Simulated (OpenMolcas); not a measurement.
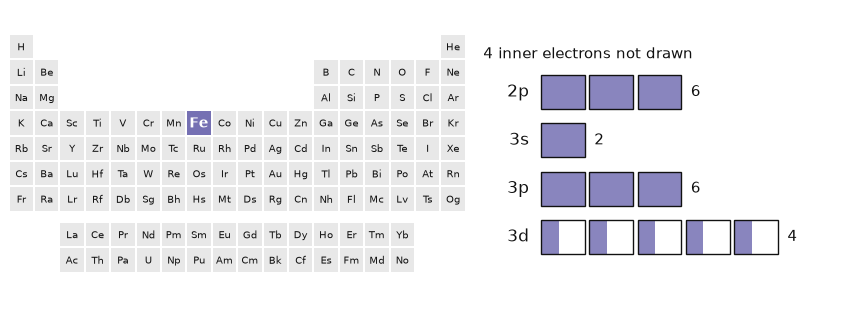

Left, the place of iron in the periodic table; right, the outer shells of the leading configuration of the lowest level: a box for each of the 2l + 1 orbitals, shaded by the share of the shell that is filled, with the electron count at the right.

# Multiconfigurational calculation for Fe⁴⁺ (part 1 of 2)

System: Fe⁴⁺, among 4 point charges of −2.5 e at 1.89 Å, tetrahedron (Td), whose field is part of the energies.
Method: state-averaged CASSCF, active space 4 electrons in the shell 3d, basis ANO-RCC-VDZP, DKH2 scalar Hamiltonian, spin-orbit coupling by RASSI with atomic mean-field integrals (OpenMolcas).

## The input
```
&GATEWAY
Coord
1

Fe 0.0 0.0 0.0
Basis=ANO-RCC-VDZP
Group=NoSym
NoMove
AngMom=0.0 0.0 0.0
AMFI
XField
4 Angstrom 0
1.091192 1.091192 1.091192 -2.500000
1.091192 -1.091192 -1.091192 -2.500000
-1.091192 1.091192 -1.091192 -2.500000
-1.091192 -1.091192 1.091192 -2.500000
&SEWARD
&RASSCF
FileOrb=start.orb
Symmetry=1
Spin=5
nActEl=4 0 0
Inactive=9
Ras2=5
CIRoot=5 5 1
SDav=5
CIMx=300
Iter=120 100
PrWF=0.3
OrbListing=Nothing
MaxOrb=0
>>> COPY $Project.JobIph JOB001
&RASSCF
FileOrb=start.orb
Symmetry=1
Spin=3
nActEl=4 0 0
Inactive=9
Ras2=5
CIRoot=45 45 1
SDav=45
CIMx=300
Iter=120 100
PrWF=0.3
OrbListing=Nothing
MaxOrb=0
>>> COPY $Project.JobIph JOB002
&RASSCF
FileOrb=start.orb
Symmetry=1
Spin=1
nActEl=4 0 0
Inactive=9
Ras2=5
CIRoot=50 50 1
SDav=50
CIMx=300
Iter=120 100
PrWF=0.3
OrbListing=Nothing
MaxOrb=0
>>> COPY $Project.JobIph JOB003
&RASSI
NrOfJobIphs=3 5 45 50
1 2 3 4 5
1 2 3 4 5 6 7 8 9 10 11 12 13 14 15 16 17 18 19 20 21 22 23 24 25 26 27
28 29 30 31 32 33 34 35 36 37 38 39 40 41 42 43 44 45
1 2 3 4 5 6 7 8 9 10 11 12 13 14 15 16 17 18 19 20 21 22 23 24 25 26 27
28 29 30 31 32 33 34 35 36 37 38 39 40 41 42 43 44 45 46 47 48 49 50
IphNames
JOB001
JOB002
JOB003
EJob
SpinOrbit
DIPRint=1.0
SOCoupling=1000.0
Subsets=2
Property=9
'ANGMOM' 1 'ANGMOM' 2 'ANGMOM' 3 'MLTPL  1' 1 'MLTPL  1' 2 'MLTPL  1' 3
'AMFI' 1 'AMFI' 2 'AMFI' 3
SOProperty=3
'ANGMOM' 1 'ANGMOM' 2 'ANGMOM' 3
```

The file start.orb holds starting orbitals from an earlier step. A driver script formed the levels outside the program, from RASSI's spin-orbit matrix and the active-space energies, averaged over the components of each term or state.

Command:
```bash
OMP_NUM_THREADS=1 MOLCAS_MEM=1689 MOLCAS_PROJECT=a pymolcas a.inp > a.log  # once for each step of the input, in one work folder
```

## Output (extracts)
```
--- SEWARD ---
Basis set label: FE.ANO-RCC...5S4P2D1F.

      Electronic valence basis set:
      ------------------
      Associated Effective Charge  26.000000 au
      Associated Actual Charge     26.000000 au
      Nuclear Model: Point charge

      Shell  nPrim  nBasis  Cartesian Spherical Contaminant
         s      21       5        X
         p      15       4        X
         d      10       2                 X
         f       6       1                 X
                  Relativistic Douglas-Kroll-Hess integrals:
                    - DKH order of Hamiltonian: 2
                    - DKH order of Properties : 0
                  Atomic mean-field integrals
--- RASSCF ---
Wave function specifications:
      -----------------------------

      Number of closed shell electrons          18
      Number of electrons in active shells       4
      Max number of holes in RAS1 space          0
      Max nr of electrons in RAS3 space          0
      Number of inactive orbitals                9
      Number of active orbitals                  5
      Number of secondary orbitals              20
      Spin quantum number                      2.0
      State symmetry                             1
Orbital specifications:
      -----------------------

      Symmetry species                           1
                                                 a
      Frozen orbitals                            0
      Inactive orbitals                          9
      Active orbitals                            5
      RAS1 orbitals                              0
      RAS2 orbitals                              5
      RAS3 orbitals                              0
      Secondary orbitals                        20
      Deleted orbitals                           0
      Number of basis functions                 34
      Number of CSFs                             5
      Number of root(s) required                 5
      Iter CI   SX   CI       RASSCF       Energy    max ROT     max BLB   max BLB  Level Ln srch  Step   QN
          iter iter root      energy       change     param      element    value   shift minimum  type update
 Nr of preliminary CI iterations:   1
      Total energies have been shifted. Add                -1000.00 au
        1   1    7    0  -278.11477534    0.00E+00  -2.33E-01*   7  20 1 -6.50E-01*  0.00   0.00    SX    NO
        2   1    7    0  -278.68307921   -5.68E-01* -2.57E-02    8  21 1  2.37E-01*  0.01   0.00    SX    NO
        3   1    6    0  -278.69916801   -1.61E-02* -2.26E-02    7  20 1 -3.76E-02*  0.00   0.00    SX    NO
        4   1    6    0  -278.70100704   -1.84E-03*  1.02E-02    9  22 1  2.49E-02*  0.00   0.00    SX    NO
        5   1    6    0  -278.70142652   -4.19E-04* -3.37E-03    9  22 1 -1.18E-02*  0.00   0.66    QN   YES
        6   1    5    0  -278.70157972   -1.53E-04* -1.30E-04    9  22 1 -2.53E-04*  0.00   1.02    QN   YES
        7   1    4    0  -278.70157985   -1.31E-07*  4.02E-05   13  18 1 -3.28E-05   0.00   0.92    QN   YES
        8   1    4    0  -278.70157985   -5.00E-09   6.87E-06    9  10 1  7.23E-06   0.00   0.90    QN   YES
      Convergence after  8 iterations
        9   1    4    0  -278.70157985   -2.56E-10   6.87E-06    9  10 1  2.39E-06   0.00   0.90    QN   YES
      Natural orbitals and occupation numbers for root  1
      sym 1:   1.000000   1.000000   1.000000   0.000000   1.000000
      Natural orbitals and occupation numbers for root  2
      sym 1:  -0.000000   1.000000   1.000000   1.000000   1.000000
      Natural orbitals and occupation numbers for root  3
      sym 1:   1.000000  -0.000000   1.000000   1.000000   1.000000
::    RASSCF root number  1 Total energy:  -1278.70420298
::    RASSCF root number  2 Total energy:  -1278.70420298
::    RASSCF root number  3 Total energy:  -1278.70420298
::    RASSCF root number  4 Total energy:  -1278.69764516
::    RASSCF root number  5 Total energy:  -1278.69764516
--- RASSCF ---
Wave function specifications:
      -----------------------------

      Number of closed shell electrons          18
      Number of electrons in active shells       4
      Max number of holes in RAS1 space          0
      Max nr of electrons in RAS3 space          0
      Number of inactive orbitals                9
      Number of active orbitals                  5
      Number of secondary orbitals              20
      Spin quantum number                      1.0
      State symmetry                             1
Orbital specifications:
      -----------------------

      Symmetry species                           1
                                                 a
      Frozen orbitals                            0
      Inactive orbitals                          9
      Active orbitals                            5
      RAS1 orbitals                              0
      RAS2 orbitals                              5
      RAS3 orbitals                              0
      Secondary orbitals                        20
      Deleted orbitals                           0
      Number of basis functions                 34
      Number of CSFs                            45
      Number of root(s) required                45
      Iter CI   SX   CI       RASSCF       Energy    max ROT     max BLB   max BLB  Level Ln srch  Step   QN
          iter iter root      energy       change     param      element    value   shift minimum  type update
 Nr of preliminary CI iterations:   1
      Total energies have been shifted. Add                -1000.00 au
        1   1    6    0  -278.51478059    0.00E+00  -1.50E-02   14  27 1 -1.73E-02*  0.00   0.00    SX    NO
        2   1    6    0  -278.51561708   -8.36E-04* -4.98E-03    7  20 1 -1.47E-02*  0.00   0.00    SX    NO
        3   1    6    0  -278.51573440   -1.17E-04*  2.59E-03    7  20 1  5.96E-03*  0.00   0.00    SX    NO
        4   1    5    0  -278.51576146   -2.71E-05* -1.25E-03    7  20 1 -3.00E-03*  0.00   0.00    SX    NO
        5   1    5    0  -278.51576799   -6.53E-06* -4.09E-04    7  20 1  1.46E-03*  0.00   0.67    QN   YES
        6   1    3    0  -278.51577006   -2.06E-06* -2.05E-06    7  20 1  3.22E-06   0.00   1.00    QN   YES
        7   1    3    0  -278.51577006   -1.89E-11   4.93E-07   13  18 1  4.61E-07   0.00   0.85    QN   YES
      Convergence after  7 iterations
        8   1    3    0  -278.51577006   -4.09E-12   4.93E-07    9  13 1 -7.49E-08   0.00   0.85    QN   YES
      Natural orbitals and occupation numbers for root  1
      sym 1:   0.481167   0.415156   1.367018   0.644306   1.092354
      Natural orbitals and occupation numbers for root  2
      sym 1:   1.113959   0.492431   1.346265   0.631958   0.415387
      Natural orbitals and occupation numbers for root  3
      sym 1:   1.447140   0.418289   1.007951   0.438506   0.688114
::    RASSCF root number  1 Total energy:  -1278.58494341
::    RASSCF root number  2 Total energy:  -1278.58494341
::    RASSCF root number  3 Total energy:  -1278.58494341
::    RASSCF root number  4 Total energy:  -1278.58259896
::    RASSCF root number  5 Total energy:  -1278.58259896
::    RASSCF root number  6 Total energy:  -1278.58259896
::    RASSCF root number  7 Total energy:  -1278.57852920
::    RASSCF root number  8 Total energy:  -1278.57852920
::    RASSCF root number  9 Total energy:  -1278.57852920
::    RASSCF root number 10 Total energy:  -1278.57759994
::    RASSCF root number 11 Total energy:  -1278.57759994
::    RASSCF root number 12 Total energy:  -1278.56723777
::    RASSCF root number 13 Total energy:  -1278.56723777
::    RASSCF root number 14 Total energy:  -1278.56723777
::    RASSCF root number 15 Total energy:  -1278.56193445
::    RASSCF root number 16 Total energy:  -1278.56193445
::    RASSCF root number 17 Total energy:  -1278.56193445
::    RASSCF root number 18 Total energy:  -1278.56057188
::    RASSCF root number 19 Total energy:  -1278.56057188
::    RASSCF root number 20 Total energy:  -1278.56057188
::    RASSCF root number 21 Total energy:  -1278.55914215
::    RASSCF root number 22 Total energy:  -1278.55177356
::    RASSCF root number 23 Total energy:  -1278.55177356
::    RASSCF root number 24 Total energy:  -1278.55177356
::    RASSCF root number 25 Total energy:  -1278.54791579
::    RASSCF root number 26 Total energy:  -1278.54791579
::    RASSCF root number 27 Total energy:  -1278.54511140
::    RASSCF root number 28 Total energy:  -1278.54511140
::    RASSCF root number 29 Total energy:  -1278.54511140
::    RASSCF root number 30 Total energy:  -1278.54416502
--- RASSCF ---
Wave function specifications:
      -----------------------------

      Number of closed shell electrons          18
      Number of electrons in active shells       4
      Max number of holes in RAS1 space          0
      Max nr of electrons in RAS3 space          0
      Number of inactive orbitals                9
      Number of active orbitals                  5
      Number of secondary orbitals              20
      Spin quantum number                      0.0
      State symmetry                             1
Orbital specifications:
      -----------------------

      Symmetry species                           1
                                                 a
      Frozen orbitals                            0
      Inactive orbitals                          9
      Active orbitals                            5
      RAS1 orbitals                              0
      RAS2 orbitals                              5
      RAS3 orbitals                              0
      Secondary orbitals                        20
      Deleted orbitals                           0
      Number of basis functions                 34
      Number of CSFs                            50
      Number of root(s) required                50
      Iter CI   SX   CI       RASSCF       Energy    max ROT     max BLB   max BLB  Level Ln srch  Step   QN
          iter iter root      energy       change     param      element    value   shift minimum  type update
 Nr of preliminary CI iterations:   1
      Total energies have been shifted. Add                -1000.00 au
        1   1    5    0  -278.42336802    0.00E+00   6.22E-03   11  26 1  7.56E-03*  0.00   0.00    SX    NO
        2   1    6    0  -278.42358733   -2.19E-04*  2.02E-03    7  20 1 -7.55E-03*  0.00   0.00    SX    NO
        3   1    5    0  -278.42361683   -2.95E-05*  1.06E-03    7  20 1  2.97E-03*  0.00   0.00    SX    NO
        4   1    5    0  -278.42362346   -6.62E-06*  5.01E-04    7  20 1 -1.49E-03*  0.00   0.00    SX    NO
        5   1    5    0  -278.42362500   -1.54E-06*  1.63E-04    7  20 1  7.11E-04*  0.00   0.67    QN   YES
        6   1    3    0  -278.42362546   -4.66E-07* -2.71E-07    9  11 1  4.38E-07   0.00   1.00    QN   YES
        7   1    2    0  -278.42362546   -1.82E-12  -6.63E-08    9  11 1  9.12E-08   0.00   0.99    QN   YES
      Convergence after  7 iterations
        8   1    2    0  -278.42362546    1.59E-12  -6.63E-08    9  11 1  1.30E-08   0.00   0.99    QN   YES
      Natural orbitals and occupation numbers for root  1
      sym 1:   1.702863   0.198091   1.702863   0.198091   0.198091
      Natural orbitals and occupation numbers for root  2
      sym 1:   1.537863   0.147139   1.174493   0.813390   0.327116
      Natural orbitals and occupation numbers for root  3
      sym 1:   1.409132   0.523822   1.304568   0.108878   0.653599
::    RASSCF root number  1 Total energy:  -1278.52942628
::    RASSCF root number  2 Total energy:  -1278.52595445
::    RASSCF root number  3 Total energy:  -1278.52595445
::    RASSCF root number  4 Total energy:  -1278.52595445
::    RASSCF root number  5 Total energy:  -1278.52261343
::    RASSCF root number  6 Total energy:  -1278.52261343
::    RASSCF root number  7 Total energy:  -1278.52261343
::    RASSCF root number  8 Total energy:  -1278.51697859
::    RASSCF root number  9 Total energy:  -1278.51694108
::    RASSCF root number 10 Total energy:  -1278.51694108
::    RASSCF root number 11 Total energy:  -1278.51610283
::    RASSCF root number 12 Total energy:  -1278.51610283
::    RASSCF root number 13 Total energy:  -1278.51610283
::    RASSCF root number 14 Total energy:  -1278.51281265
::    RASSCF root number 15 Total energy:  -1278.51074579
::    RASSCF root number 16 Total energy:  -1278.51074579
::    RASSCF root number 17 Total energy:  -1278.51074579
::    RASSCF root number 18 Total energy:  -1278.50885628
::    RASSCF root number 19 Total energy:  -1278.50885628
::    RASSCF root number 20 Total energy:  -1278.50341654
::    RASSCF root number 21 Total energy:  -1278.50341654
::    RASSCF root number 22 Total energy:  -1278.50341654
::    RASSCF root number 23 Total energy:  -1278.47701791
::    RASSCF root number 24 Total energy:  -1278.46575504
::    RASSCF root number 25 Total energy:  -1278.46575504
::    RASSCF root number 26 Total energy:  -1278.46575504
::    RASSCF root number 27 Total energy:  -1278.45795271
::    RASSCF root number 28 Total energy:  -1278.45795271
::    RASSCF root number 29 Total energy:  -1278.42659856
::    RASSCF root number 30 Total energy:  -1278.42522937
```

(Continued in part 2.) Outcome of the run: converged.

The OpenMolcas run behind this took 25 s (wall time) on one thread of Arm Neoverse V1. The host was shared, so the time is rough.
